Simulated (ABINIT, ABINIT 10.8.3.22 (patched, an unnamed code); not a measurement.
# Quasiparticle gap of LiHF2 (C2/m) in ABINIT

Wanted: ground state, empty states, screening and self-energy for LiHF2 (C2/m).

Method: PBEsol and many-body steps on it, plane waves, in ABINIT 10.8.3.22 (patched build).

**1. The starting structure**

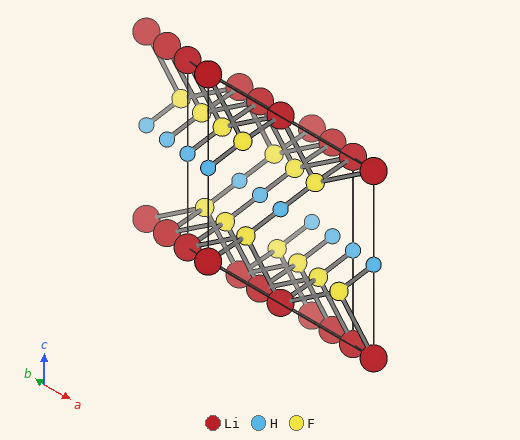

Start, viewed slightly off an axis; lithium red, hydrogen blue, fluorine yellow. 1×3×1 cells are drawn. This picture shows the conventional cell, with its axes. Some periodic images of atoms are drawn too.

As a file:

```cif
data_structure
_symmetry_space_group_name_H-M 'P 1'
_symmetry_Int_Tables_number 1
_cell_length_a 2.9742
_cell_length_b 2.9742
_cell_length_c 4.9029
_cell_angle_alpha 116.197
_cell_angle_beta 116.197
_cell_angle_gamma 62.139
_cell_volume 32.86
loop_
_atom_site_label
_atom_site_type_symbol
_atom_site_fract_x
_atom_site_fract_y
_atom_site_fract_z
_atom_site_occupancy
Li1 Li 0.00000 0.00000 0.00000 1
H2 H 0.00000 0.00000 0.50000 1
F3 F 0.20980 0.20980 0.75070 1
F4 F 0.79020 0.79020 0.24930 1
```

The cell and positions are those that the Materials Project relaxed with its own functionals (PBE, PBE+U or r2SCAN), kept fixed.

**2. Ground state**

This step: ABINIT 10.8.3.22 (patched build); DFT, PBEsol, plane waves, norm-conserving pseudopotentials.

The ground-state density comes first.

Input file run.abi:

```
acell 3*1.0 Angstrom
rprim 
  2.547496000000 -1.534899000000 0.000000000000
  2.547496000000 1.534899000000 0.000000000000
  -2.526944000000 -0.000000000000 4.201520000000
ntypat 3
znucl 3 1 9
natom 4
typat 1 2 3 3
xred 
  0.000000000000 0.000000000000 0.000000000000
  0.000000000000 0.000000000000 0.500000000000
  0.209803000000 0.209803000000 0.750702000000
  0.790197000000 0.790197000000 0.249298000000
pp_dirpath "pseudos"
pseudos "Li.upf, H.upf, F.upf"
ecut 36
ngkpt 8 8 6
nshiftk 1
shiftk 0 0 0
kptopt 1
chksymbreak 0
nband 15
occopt 1
tolvrs 1e-10
nstep 60
prtwf 0
optforces 0
optstress 0
indata_prefix "in"
outdata_prefix "out"
tmpdata_prefix "tmp"
```

Command:

```
$ abinit run.abi > log
```

Numbers of over 12 decimals in the logs are rounded to 6 here.

Output:

```text
.Version 10.8.3.22 of ABINIT. v10.8.2 released Aug 2026.

 Symmetries : space group C2/m (# 12); Bravais mC (1-face-center monocl.)
================================================================================
 Values of the parameters that define the memory need of the present run
     intxc =       0    ionmov =       0      iscf =       7    lmnmax =       5
     lnmax =       5     mgfft =      54  mpssoang =       3    mqgrid =    3001
     natom =       4  nloc_mem =       1    nspden =       1   nspinor =       1
    nsppol =       1      nsym =       4    n1xccc =    2501    ntypat =       3
    occopt =       1   xclevel =       2
-    mband =          15        mffmem =           1         mkmem =         114
       mpw =        2308          nfft =       55296          nkpt =         114
================================================================================
  Rough estimation (10% accuracy) of disk space for files :
================================================================================

--------------------------------------------------------------------------------
------------- Echo of variables that govern the present computation ------------
--------------------------------------------------------------------------------
 -outvars: echo values of preprocessed input variables --------
            acell      1.8897261259E+00  1.8897261259E+00  1.8897261259E+00 Bohr

      chksymbreak           0
             ecut      3.60000000E+01 Hartree
-          fftalg         112

              ixc     -116133
              kpt      0.00000000E+00  0.00000000E+00  0.00000000E+00
                       1.25000000E-01  0.00000000E+00  0.00000000E+00
                       2.50000000E-01  0.00000000E+00  0.00000000E+00
                       3.75000000E-01  0.00000000E+00  0.00000000E+00
                       5.00000000E-01  0.00000000E+00  0.00000000E+00
                       1.25000000E-01  1.25000000E-01  0.00000000E+00
                       2.50000000E-01  1.25000000E-01  0.00000000E+00
                       3.75000000E-01  1.25000000E-01  0.00000000E+00
                       5.00000000E-01  1.25000000E-01  0.00000000E+00
   [... 39 further rows ...]
                      -3.75000000E-01  5.00000000E-01  1.66666667E-01
                      -2.50000000E-01  5.00000000E-01  1.66666667E-01
                       outvar_i_n : Printing only first  50 k-points.
         kptrlatt        8    0    0      0    8    0      0    0    6
          kptrlen      4.49628416E+01
P           mkmem         114
            natom           4
            nband          15
            ngfft          32      32      54
             nkpt         114
            nstep          60
             nsym           4
           ntypat           3
              occ      2.000000  2.000000  2.000000  2.000000  2.000000  2.000000
                       2.000000  2.000000  2.000000  0.000000  0.000000  0.000000
[...]
optforces           0
        optstress           0
            prtwf           0
            rprim      2.5474960000E+00 -1.5348990000E+00  0.0000000000E+00
[...]
spgroup          12

           tolvrs      1.00000000E-10

             xred      0.0000000000E+00  0.0000000000E+00  0.0000000000E+00
[...]
znucl        3.00000    1.00000    9.00000

================================================================================

 chkinp: Checking input parameters for consistency.

================================================================================
== DATASET  1 ==================================================================
-   mpi_nproc: 1, omp_nthreads: -1 (-1 if OMP is not activated)

--- !DatasetInfo
iteration_state: {dtset: 1, }
dimensions: {natom: 4, nkpt: 114, mband: 15, nsppol: 1, nspinor: 1, nspden: 1, mpw: 2308, }
cutoff_energies: {ecut:  36.0, pawecutdg:  -1.0, }
electrons: {nelect:   1.80000000E+01, charge:   0.00000000E+00, occopt:   1.00000000E+00, tsmear:   1.00000000E-02, }

 Real(R)+Recip(G) space primitive vectors, cartesian coordinates (Bohr,Bohr^-1):
 R(1)=  4.8140697 -2.9005387  0.0000000  G(1)=  0.1038622 -0.1723818  0.0624664
 R(2)=  4.8140697  2.9005387  0.0000000  G(2)=  0.1038622  0.1723818  0.0624664
 R(3)= -4.7752321  0.0000000  7.9397221  G(3)=  0.0000000  0.0000000  0.1259490
 Unit cell volume ucvol=  2.2173096E+02 bohr^3
 Angles (23,13,12)=  1.16197186E+02  1.16197186E+02  6.21390048E+01 degrees

 getcut: wavevector=  0.0000  0.0000  0.0000  ngfft=  32  32  54
         ecut(hartree)=     36.000   => boxcut(ratio)=   2.10945

--- Pseudopotential description ------------------------------------------------
- Li Generated using ONCVPSP code by D. R. Hamann
-  3.00000   3.00000  180301                  znucl, zion, pspdat
12 -116133 1 -1 1944                          pspcod,pspxc,lmax,lloc,mmax
     nproj     2     2     0
  pspatm : epsatm=    2.60875052
         --- l  ekb(1:nproj) -->
[...]
pspatm: atomic psp has been read  and splines computed

- H Generated using ONCVPSP code by D. R. Hamann
-  1.00000   1.00000  180301                  znucl, zion, pspdat
12 -116133 1 -1 1180                          pspcod,pspxc,lmax,lloc,mmax
     nproj     2     1     0
  pspatm : epsatm=    0.35585368
         --- l  ekb(1:nproj) -->
[...]
1   -0.494138
 pspatm: atomic psp has been read  and splines computed

- F Generated using ONCVPSP code by D. R. Hamann
-  9.00000   7.00000  180301                  znucl, zion, pspdat
12 -116133 2 -1 832                           pspcod,pspxc,lmax,lloc,mmax
     nproj     2     2     1
  pspatm : epsatm=    4.89824381
         --- l  ekb(1:nproj) -->
[...]
2   -2.394754
 pspatm: atomic psp has been read  and splines computed

   2.29699653E+02                                ecore*ucvol(ha*bohr**3)
--------------------------------------------------------------------------------

_setup2: Arith. and geom. avg. npw (full set) are    2287.674    2287.660

================================================================================

--- !BeginCycle
iteration_state: {dtset: 1, }
solver: {iscf: 7, nstep: 60, nline: 4, wfoptalg: 0, }
tolerances: {tolvrs: 1.00E-10, }

     iter   Etot(hartree)      deltaE(h)  residm     vres2
 ETOT  1  -56.940342697907    -5.694E+01 7.718E-02 1.915E+02
 ETOT  2  -56.975742208849    -3.540E-02 2.588E-02 1.155E+02
 ETOT  3  -57.019963647221    -4.422E-02 3.500E-03 2.977E+00
 ETOT  4  -57.020605962094    -6.423E-04 9.599E-04 1.286E-01
 ETOT  5  -57.020611170243    -5.208E-06 1.125E-04 6.626E-03
 ETOT  6  -57.020611460290    -2.900E-07 2.089E-04 2.325E-04
 ETOT  7  -57.020611475962    -1.567E-08 2.552E-05 6.574E-06
 ETOT  8  -57.020611476808    -8.456E-10 4.575E-05 1.192E-07
 ETOT  9  -57.020611476812    -3.901E-12 5.097E-06 4.513E-09
 ETOT 10  -57.020611476812    -6.679E-13 9.322E-06 4.072E-11

 At SCF step   10       vres2   =  4.07E-11 < tolvrs=  1.00E-10 =>converged.

--- !ResultsGS
iteration_state: {dtset: 1, }
comment   : Summary of ground state results
lattice_vectors:
- [  4.8140697,  -2.9005387,   0.0000000, ]
- [  4.8140697,   2.9005387,   0.0000000, ]
- [ -4.7752321,  -0.0000000,   7.9397221, ]
lattice_lengths: [   5.62036,    5.62036,    9.26510, ]
lattice_angles: [116.197, 116.197,  62.139, ] # degrees, (23, 13, 12)
lattice_volume:   2.2173096E+02
convergence: {deltae: -6.679E-13, res2:  4.072E-11, residm:  9.322E-06, diffor:  0.000E+00, }
etotal    :  -5.70206115E+01
entropy   :   0.00000000E+00
fermie    :  -9.54477673E-02
cartesian_stress_tensor: null
pressure_GPa: null
xred      :
- [  0.0000E+00,   0.0000E+00,   0.0000E+00, Li]
- [ -1.8873E-18,  -1.8873E-18,   5.0000E-01,  H]
- [  2.0980E-01,   2.0980E-01,   7.5070E-01,  F]
- [  7.9020E-01,   7.9020E-01,   2.4930E-01,  F]
cartesian_forces: null
force_length_stats: {min: null, max: null, mean: null, }

 Integrated electronic density in atomic spheres:
 ------------------------------------------------
 Atom  Sphere_radius  Integrated_density
[...]
4        2.00000          7.13882862
================================================================================

 ----iterations are completed or convergence reached----

 Mean square residual over all n,k,spin=   58.081E-10; max=  93.220E-07
 reduced coordinates (array xred) for    4 atoms
       0.000000000000      0.000000000000      0.000000000000
      -0.000000000000     -0.000000000000      0.500000000000
       0.209803000000      0.209803000000      0.750702000000
       0.790197000000      0.790197000000      0.249298000000
 rms dE/dt=  0.0000E+00; max dE/dt=  0.0000E+00; dE/dt below (all hartree)
    1       0.000000000000      0.000000000000      0.000000000000
    2       0.000000000000      0.000000000000      0.000000000000
    3       0.000000000000      0.000000000000      0.000000000000
    4       0.000000000000      0.000000000000      0.000000000000

 cartesian coordinates (angstrom) at end:
    1      0.000000     0.000000     0.000000
    2     -1.263472    -0.000000     2.100760
    3     -0.828037    -0.000000     3.154089
    4      3.396085     0.000000     1.047431
 length scales=  1.889726125908  1.889726125908  1.889726125908 bohr
              =  1.000000000000  1.000000000000  1.000000000000 angstroms
 prteigrs : about to open file out_EIG
 Fermi (or HOMO) energy (hartree) =  -0.09545   Average Vxc (hartree)=  -0.34672
 Eigenvalues (hartree) for nkpt= 114  k points:
 kpt#   1, nband= 15, wtk=  0.00260, kpt=  0.0000  0.0000  0.0000 (reduced coord)
  -1.56146   -0.85973   -0.80305   -0.29430   -0.10859   -0.10728   -0.10442   -0.10324
  -0.10010    0.21342    0.37287    0.55164    0.60248    0.60363    0.63679
 prteigrs : prtvol=0 or 1, do not print more k-points.

--- !EnergyTerms
iteration_state     : {dtset: 1, }
comment             : Components of total free energy in Hartree
kinetic             :  3.81129825162846E+01
hartree             :  1.73052788317703E+01
xc                  : -1.28922123458202E+01
Ewald energy        : -3.45370259623522E+01
psp_core            :  1.03593854325274E+00
local_psp           : -5.61734467060139E+01
non_local_psp       : -9.87212635393371E+00
total_energy        : -5.70206114768124E+01
total_energy_eV     : -1.55160988287756E+03
band_energy         : -8.27201961937182E+00

== END DATASET(S) ==============================================================
================================================================================

 -outvars: echo values of variables after computation  --------
           etotal     -5.7020611477E+01
            nband          15
             nkpt         114
          spgroup          12
 [... the other variables as echoed above ...]

 Calculation completed.
```

Wall time 3.9 min (1 MPI rank of Arm Neoverse N1, shared host); peak memory 0.12 GiB.

Numbers from this step:

```
total energy               : -1551.6099 eV
gap                        : 8.405 eV
k of the valence top       : 0.125, 0.125, 0.3333
k of the conduction bottom : 0, 0, 0
least direct gap           : 8.531 eV
```

The gap is indirect, with the least direct gap 0.13 eV higher.

[end of part 1 of 3]

[Paths, hosts, dates, memory and timing lines, banners, echoed tables and standing remarks are left out of the program output.]

[Logs are printed without paths, hosts, clocks, repeated set-up lines and the standing remarks that a program may print on its own settings, such as how far it seeks lower states.]

[Runs of the session that timed out or met a known fault of the program may be left out.]

[Hosts, paths, dates, database ids (printed as entryN), source tags and the programs' standing remarks are cut or masked in the printed files.]

[G0W0 gaps are taken among the corrected bands and points alone; a level outside them can change the order at an edge.]

[Where the unnamed code stands beside ABINIT at settings called matched, ABINIT's density can come from a denser mesh and the files from another edition; pairs whose starting gaps differed by over 0.03 eV were left out, so agreement reads better than it is.]
